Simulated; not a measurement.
Run report: ScCuO2, field-gradient calculation

- system: ScCuO2 (P-1, 4 atoms in the cell)
- method: DFT, PBEsol, PAW with the program's default frozen-core files, scalar-relativistic, no spin polarisation

The structure derives from an entry of the Crystallography Open Database. It belongs to a series of runs on one base structure; here: equal xy, yz and zx shear strains of -2 %, PAW files. Figures and captions count atoms from 1; the log counts them from 0 in places.

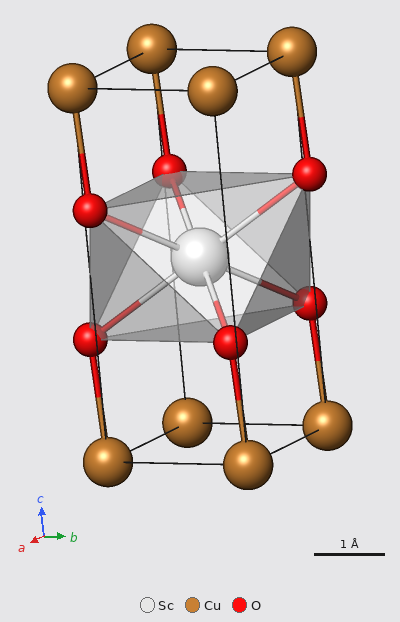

Figure 1. The structure as given in the input (polyhedral view of the reduced cell, seen slightly off an axis; polyhedra are completed across the faces of the cell). An atom can appear more than once, as a periodic image.

## Summary

| quantity | value |
| --- | --- |
| outcome | converged |
| space group (tolerance 0.01 Å) | P-1 (2) |
| electrons treated | 42 |
| free energy | −9826.3226 eV |
| Fermi energy | 10.484 eV |
| gap on the k-point mesh | 1.99 eV |
| pressure | −2.82 GPa |
| field gradient V_zz (10²¹ V/m²) | Sc 3.08, Cu −6.25, O 4.17, O 4.17 |
| largest force (length of the vector) | 0.796 eV/Å |
| hardware | 1 thread of Arm Neoverse V2, 24 GiB of memory available, shared host |
| wall time | 66 s |
| peak memory | 1 GiB |

## Input file
```yaml
crystal:
  lattice:
    - [1.5415033424, 0.8551935197, 5.670970167]
    - [-1.6739946286, 0.8873484995, 5.7031251468]
    - [-0.0383986138, -1.9134319191, 5.7148946862]
  atoms:
    - { symbol: Sc, position: [0.5, 0.5, 0.5] }
    - { symbol: Cu, position: [0.0, 0.0, 0.0] }
    - { symbol: O, position: [0.1052, 0.1052, 0.1052] }
    - { symbol: O, position: [0.8948, 0.8948, 0.8948] }
kpoints:
  mp_grid: { grid: [12, 12, 12] }
scf:
  occupations: { method: fermi_dirac, width: 0.05 }
hamiltonian:
  xc: pbesol
  pseudopotentials: { kind: paw }
output:
  forces: true
  stress: true
  eigenvalues: true
  efg: { contact_densities: true }
  write_density: true
  write_potential: true
  elf: true
  volumetric_format: npy
```

Run as:
```bash
dft run input.yaml --threads 1 --pin off --max-ram 4096MiB --backend cpu --events-out ev --progress --plain --runs-dir out
```

## The program's output
```
basis.fft_grid_basis auto: the FFT boxes are laid along the combinations [[1, -1, 0], [1, 0, 0], [-1, 0, 1]] of the cell's own vectors, 3.216, 5.939 and 3.188 Å long. The dense box has 24×40×24 points. Along the cell's own vectors, as sized, it would have 40×45×45, 3.52 times as many. basis.fft_grid_basis: typed keeps the cell's own vectors: state it where this run's energies or levels are differenced outside the engine with another run's, or held beside a run that keeps those vectors. Those combinations have planes normal to reciprocal vector 3, as the cell's own vectors have. Each planar average written beside output.write_density, output.write_potential has a row for each plane of the box: 24. The volumetric files lie along those combinations, not along the cell's own vectors: a cube or XSF file states them, and fields.json those of NumPy files.
Engine: dft, aarch64-unknown-linux-gnu
Pseudopotentials: kind: paw
Pseudopotential: Sc, paw, valence charge 11, recommended cutoff 420 eV (normal), Sc.paw
Pseudopotential: Cu, paw, valence charge 19, recommended cutoff 420 eV (normal), Cu.paw
Pseudopotential: O, paw, valence charge 6, recommended cutoff 420 eV (normal), O.paw
Functional definition: PBEsol
  exchange = pbesol_x
  correlation = pbesol_c
Crystal: 4 atoms, lattice volume = 50.991 Å³
Basis set: ecut = 420 eV, 1017 PW (Γ), FFT grids on a1−a2, a1, −a1+a3, exchange–correlation on 48×80×48 points (8 copies of the dense FFT grid, shifted against one another)
Bands: 26, of which v1, the nominal top of the filled ones, is band 21 counted from 1 (20 counted from 0)
Symmetry: 2 space group operations
Space group: P-1 (ITA 2), of the structure as read, at distance tolerance 3.7e-5 Å
k-points: 868 of 1728
Non-local potential: Sc, projectors of the file, l = 0: 3, l = 1: 2, l = 2: 3, l = 3: 1
Non-local potential: Cu, projectors of the file, l = 0: 3, l = 1: 2, l = 2: 3, l = 3: 1
Non-local potential: O, projectors of the file, l = 0: 2, l = 1: 2, l = 2: 1
PAW form: soft (Blöchl's): semilocal exchange-correlation on the pseudo side does not see the compensation charge
PAW frozen core: Sc, regenerated for the run's functional, and the local potential with it (the file was generated under x = pbe(κ = 0.804, μ = 0.2195149727645171), c = pbe(β = 0.06672455060314922))
PAW frozen core: Cu, regenerated for the run's functional, and the local potential with it (the file was generated under x = pbe(κ = 0.804, μ = 0.2195149727645171), c = pbe(β = 0.06672455060314922))
PAW frozen core: O, regenerated for the run's functional, and the local potential with it (the file was generated under x = pbe(κ = 0.804, μ = 0.2195149727645171), c = pbe(β = 0.06672455060314922))
PAW one-centre angular grid: Sc, 590 points (default); XC on 64 Gauss nodes
PAW one-centre angular grid: Cu, 590 points (default); XC on 64 Gauss nodes
PAW one-centre angular grid: O, 110 points (default); XC on 64 Gauss nodes
Initial density: superposition of atomic densities (neutral atoms: chi_scale 0, normalization atom), corrected by the library's trained network
Initial wavefunctions: pseudopotential atomic-orbital guess
Functional: x = pbesol(κ = 0.804, μ = 0.12345679012345678), c = pbesol(β = 0.046)
SCF iter   1: F=—  HF=-9826.349635 eV  |F-HF|=—  |Δ(HF+E_count)|=         —  Δρ=1.72e-2  dr2=1.15e-1  ethr=1.77e-3  ⟨swp⟩=4.8  Hψ=80202  notcnv=0
preconditioner: auto → none  [insulator: Δε(μ)=1.868 eV  Ē_g=13.264 eV  σ=0.050 eV  W_gap=1.00  n_scr=16 (ndim 8)  ℏωp=29.4 eV  f_vac=0.015  D(μ)=0.00/eV (n_scr^D=0)  ε∞_Penn≈5.9]
SCF iter   2: F=—  HF=-9826.352454 eV  |F-HF|=—  |Δ(HF+E_count)|=   2.82e-3  Δρ=1.83e-2  dr2=1.33e-1  ethr=2.73e-4  ⟨swp⟩=2.0  Hψ=44415  notcnv=0  defer=726
SCF iter   3: F=—  HF=-9826.323411 eV  |F-HF|=—  |Δ(HF+E_count)|=   2.90e-2  Δρ=3.67e-3  dr2=4.63e-3  ethr=2.73e-4  ⟨swp⟩=2.1  Hψ=34756  notcnv=0  defer=726
SCF iter   4: F=—  HF=-9826.322688 eV  |F-HF|=—  |Δ(HF+E_count)|=   7.23e-4  Δρ=9.57e-4  dr2=3.03e-4  ethr=1.10e-5  ⟨swp⟩=2.0  Hψ=33662  notcnv=0  defer=726
SCF iter   5: F=—  HF=-9826.322672 eV  |F-HF|=—  |Δ(HF+E_count)|=   1.58e-5  Δρ=4.28e-4  dr2=3.81e-5  ethr=7.21e-7  ⟨swp⟩=2.1  Hψ=37162  notcnv=0  defer=726
SCF iter   6: F=—  HF=-9826.322624 eV  |F-HF|=—  |Δ(HF+E_count)|=   4.89e-5  Δρ=1.43e-4  dr2=3.25e-6  ethr=9.07e-8  ⟨swp⟩=2.7  Hψ=36136  notcnv=0  defer=726
SCF iter   7: F=-9826.322626 eV  HF=-9826.322626 eV  |F-HF|=2.85e-9  |Δ(HF+E_count)|=   2.15e-6  Δρ=1.27e-5  dr2=4.77e-8  ethr=2.38e-10  ⟨swp⟩=8.9  Hψ=152814  notcnv=0
SCF 1 converged in 7 iterations: F = -9826.322626 eV  dr2 = 4.77e-8
  greatest PAW one-centre occupation: 1.000 electrons in one spin orbital (limit 2), on the Cu atom at site 1 (counted from 0), in its partial waves of l = 0
```

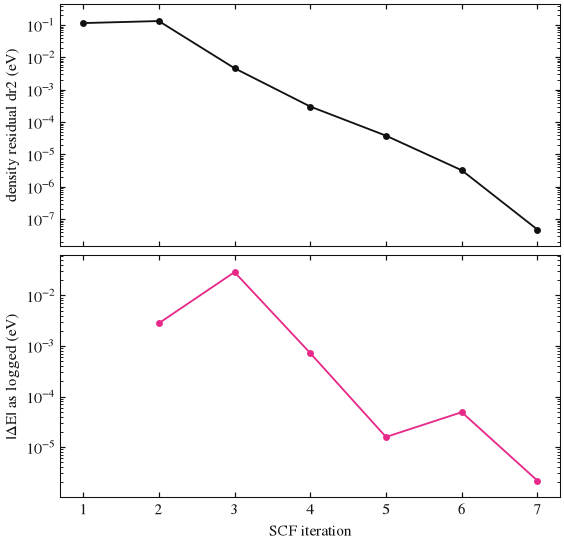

Figure 2. Convergence of the self-consistent field: density residual dr2 and size of the energy change against the SCF iteration. The residual falls almost steadily, with no more than small rises.

```
SCF converged after 7 iterations
Free energy (F): -9826.322626 eV
Harris-Foulkes:  -9826.322626 eV  (|F-HF|=2.85e-9)
Internal energy: -9826.322626 eV  (E = F + TS)
E sigma→0 (E₀):  -9826.322626 eV
Fermi energy:    10.484250 eV
--- Per-component energies (eV) ---
  E_band       = -632.431617
  E_kinetic    = 911.751869
  E_local      = -6615.517554  (includes V_loc(G=0)·N_el)
  E_nonlocal   = 572.671165
  E_hartree    = 2784.950567
  E_xc         = -338.146999
  E_vxc        = -431.056977  (∫ρ·V_xc dr)
  E_paw        = -2864.947627  (= ΣΔE_a)
  E_vpaw       = -640.178495  (= ΣTr[D̂ρ^β])
  E_aug_tail   = 0.005178  (compensation charges beyond the density's cutoff)
  E_ewald      = -4277.495028
  E_core_change = 0.405803  (= ΣΔE_core)
  E_smearing   = -0.000000  (= −TS)
  E_closure    = 0.000000  (closes the sum)
  Σ components = -9826.322626   (vs F -9826.322626, Δ=0.00e0)
--- Forces (eV/Å), atoms counted from 1 ---
  atom   1  Sc     0.00000000     0.00000000     0.00000000
  atom   2  Cu     0.00000000     0.00000000     0.00000000
  atom   3  O     -0.10462136    -0.14745128     0.77563736
  atom   4  O      0.10462136     0.14745128    -0.77563736
  max |Σ_I F_I| component: 0.00e0 eV/Å
--- Stress (GPa, compression-positive) ---
       -3.650818       1.190546       1.022463
        1.190546      -3.006745       1.305063
        1.022461       1.305063      -1.813672
  P = ⅓ Tr σ = -2.8237 GPa (-28.237 kbar)
--- PAW observables at the nuclei: V_zz in 10²¹ V/m², potentials from the cell's mean, atoms counted from 1 ---
  atom   1  Sc V_zz =    +3.084412   η = 0.4926   by run symmetry: allowed
            electrostatic potential = -2369.078062 V   contact ρ = 48427.822954 e/Å³
  atom   2  Cu V_zz =    -6.252559   η = 0.0668   by run symmetry: allowed
            electrostatic potential = -3755.877764 V   contact ρ = 147253.509156 e/Å³
  atom   3  O  V_zz =    +4.174436   η = 0.0858   by run symmetry: allowed
            electrostatic potential = -623.233299 V   contact ρ = 2142.539010 e/Å³
  atom   4  O  V_zz =    +4.174436   η = 0.0858   by run symmetry: allowed
            electrostatic potential = -623.233299 V   contact ρ = 2142.539010 e/Å³
--- Band table (eV; the first three rows and the last of 868) ---
  k-point 0: bands = ["-101.5354", "-59.3007", "-58.9743", "-58.9644", "-39.2502", "-18.1286", "-17.7808", "-17.7770", "-9.2712", "-8.0154", "2.6182", "4.8869", "4.9894", "6.1354", "6.4912", "7.1399", "7.2266", "8.0693", "8.1156", "8.4750", "8.4996", "11.9134", "12.5724", "12.7332", "13.5310", "15.5680"]
  k-point 1: bands = ["-101.5354", "-59.3006", "-58.9745", "-58.9645", "-39.2459", "-18.1172", "-17.8223", "-17.7880", "-9.2028", "-8.0460", "2.6993", "4.7829", "4.9992", "6.2450", "6.3749", "7.0845", "7.1802", "8.0735", "8.1318", "8.4953", "8.5241", "12.0149", "12.5765", "12.7985", "13.5377", "15.3372"]
  k-point 2: bands = ["-101.5354", "-59.3006", "-58.9751", "-58.9649", "-39.2343", "-18.0862", "-17.9427", "-17.8076", "-9.0184", "-8.1287", "2.9249", "4.5608", "5.1000", "5.9264", "6.4125", "6.8609", "7.2919", "8.0649", "8.2053", "8.5601", "8.5944", "12.2641", "12.5181", "13.0356", "13.5411", "15.0130"]
  k-point 867: bands = ["-101.5354", "-59.3007", "-58.9743", "-58.9644", "-39.2501", "-18.1313", "-17.7808", "-17.7770", "-9.0603", "-8.2832", "3.9437", "4.3265", "5.1626", "5.2752", "6.3453", "6.3918", "6.5795", "8.0744", "8.1204", "9.1582", "9.1906", "12.5270", "12.6986", "13.0643", "13.5860", "15.0201"]
```

## File rho_z.tsv
```
# z_ang	rho[e/angstrom^3]
# format = dft-planar-average/11
# lattice	1.541503342	0.855193520	5.670970167
# lattice	-1.673994629	0.887348500	5.703125147
# lattice	-0.038398614	-1.913431919	5.714894686
# sites	4
# site	21	-0.085444950	-0.085444950	8.544495000
# site	29	0.000000000	0.000000000	0.000000000
# site	8	-0.017977617	-0.017977617	1.797761748
# site	8	-0.152912283	-0.152912282	15.291228252
0.000000	1.999712e0
0.251118	1.844183e0
0.502236	1.477840e0
0.753354	1.088708e0
1.004472	7.866081e-1
1.255590	5.840464e-1
1.506708	4.639109e-1
1.757826	4.153018e-1
2.008944	4.249990e-1
2.260062	4.667561e-1
2.511180	5.119060e-1
2.762299	5.430814e-1
3.013417	5.539119e-1
3.264535	5.430814e-1
3.515653	5.119060e-1
3.766771	4.667561e-1
4.017889	4.249990e-1
4.269007	4.153018e-1
4.520125	4.639109e-1
4.771243	5.840464e-1
5.022361	7.866081e-1
5.273479	1.088708e0
5.524597	1.477840e0
5.775715	1.844183e0
```

## File v_z.tsv
```
# z_ang	v_es[eV]	v_tot[eV]
# format = dft-planar-average/11
# xc	pbesol
# density_cutoff_ev	1680
# datasets	Sc=:simpson_from_first_knot:soft:shift=-672976	Cu=:simpson_from_first_knot:soft:shift=-1116002	O=:simpson_from_first_knot:soft:shift=-234619
# lattice	1.541503342	0.855193520	5.670970167
# lattice	-1.673994629	0.887348500	5.703125147
# lattice	-0.038398614	-1.913431919	5.714894686
# sites	4
# site	21	-0.085444950	-0.085444950	8.544495000
# site	29	0.000000000	0.000000000	0.000000000
# site	8	-0.017977617	-0.017977617	1.797761748
# site	8	-0.152912283	-0.152912282	15.291228252
0.000000	1.202200e0	-1.132010e1
0.251118	1.405447e0	-1.101729e1
0.502236	2.043706e0	-1.009465e1
0.753354	3.027333e0	-8.702222e0
1.004472	4.047906e0	-7.234705e0
1.255590	4.995919e0	-5.861512e0
1.506708	5.849498e0	-4.627872e0
1.757826	6.412518e0	-3.722762e0
2.008944	6.570899e0	-3.256570e0
2.260062	6.220932e0	-3.362246e0
2.511180	5.609697e0	-3.818985e0
2.762299	5.156901e0	-4.198498e0
3.013417	4.992728e0	-4.343133e0
3.264535	5.156901e0	-4.198498e0
3.515653	5.609697e0	-3.818985e0
3.766771	6.220932e0	-3.362246e0
4.017889	6.570899e0	-3.256570e0
4.269007	6.412518e0	-3.722762e0
4.520125	5.849498e0	-4.627872e0
4.771243	4.995919e0	-5.861512e0
5.022361	4.047906e0	-7.234705e0
5.273479	3.027333e0	-8.702222e0
5.524597	2.043706e0	-1.009465e1
5.775715	1.405447e0	-1.101729e1
```

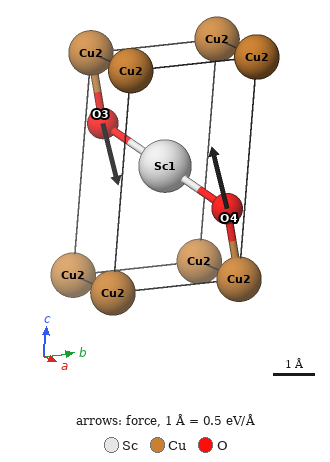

Figure 3. Forces on the atoms as black arrows (ball-and-stick view of the reduced cell, seen slightly off an axis; atoms are numbered from 1 in the order of the input). The largest act on O3, O4 (0.80 eV/Å). The geometry is not a stationary point of this energy.

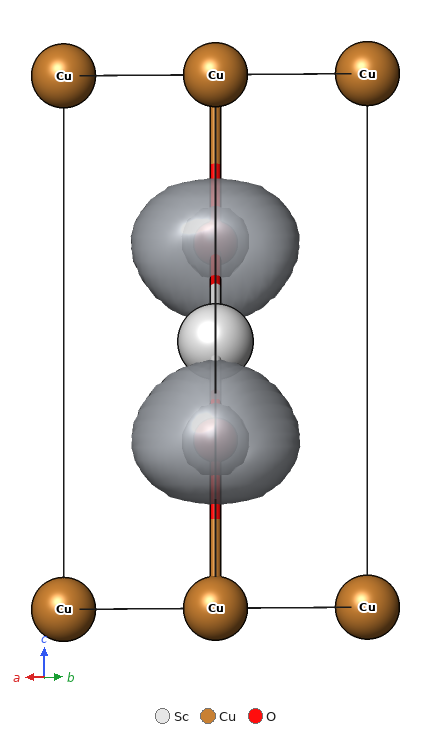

Figure 4. Isosurface of the electron localisation function at 0.7 (grey), seen along [110]. Core shells and regions of very low density are left out. Sticks mark near contacts. The outline is the cell set on symmetry axes. Values along the shortest contacts: Cu–O (1.80 Å): the ELF is about 0.25 at the midpoint. Sc–O (2.11 Å): the ELF is about 0.15 at the midpoint. Core electrons are frozen (PAW), so the fields are smoothed inside the atomic spheres.

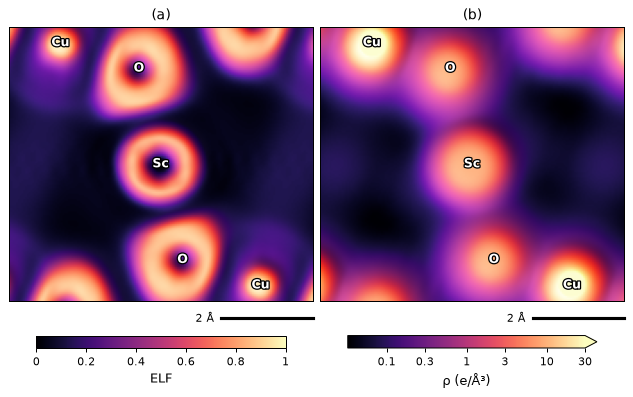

Figure 5. (a) electron localisation function; (b) valence charge density (pseudo) on the (11̄0) plane of the conventional cell. Atoms in the plane: Sc, Cu and O. Cu–O (1.80 Å): ρ is about 0.94 e/Å³ halfway; the ELF is about 0.25 at the midpoint. Sc–O (2.14 Å): ρ at the midpoint is about 0.46 e/Å³; the ELF is about 0.15 at the midpoint. Away from the nuclei the density in this plane falls to 0.03 e/Å³ at its lowest. The strong features right at Sc and Cu lie inside the PAW spheres (semicore, d or f shells) and say nothing about bonding.

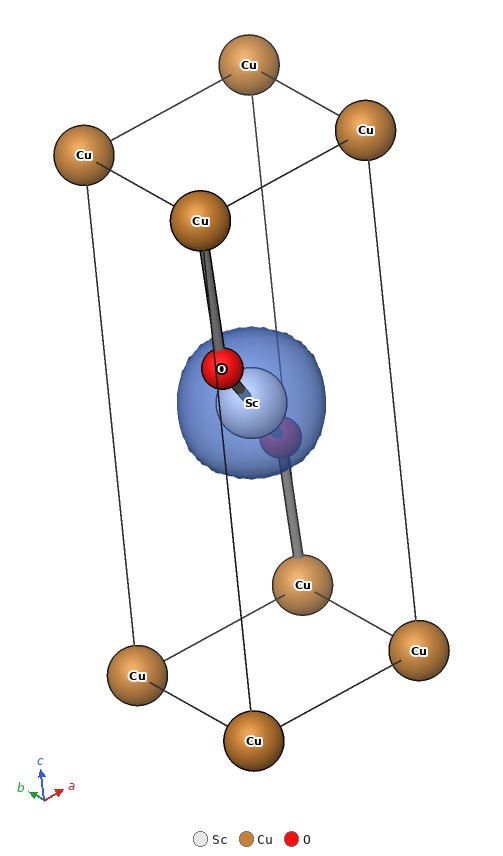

Figure 6. Isosurface of the valence electron density at 0.8 e/Å³ (blue), seen slightly off an axis. Sticks mark near contacts. The outline is the cell set on symmetry axes. At this value the density breaks into separate islands; it holds about 80 % of the electrons treated as valence (semicore included). It is pinched off along the Sc–O (2.11 Å) contacts. On the grid the lowest density along these lines, outside the cores, is 0.94 e/Å³ (Cu–O, 1.80 Å) and 0.5 e/Å³ (Sc–O, 2.11 Å).
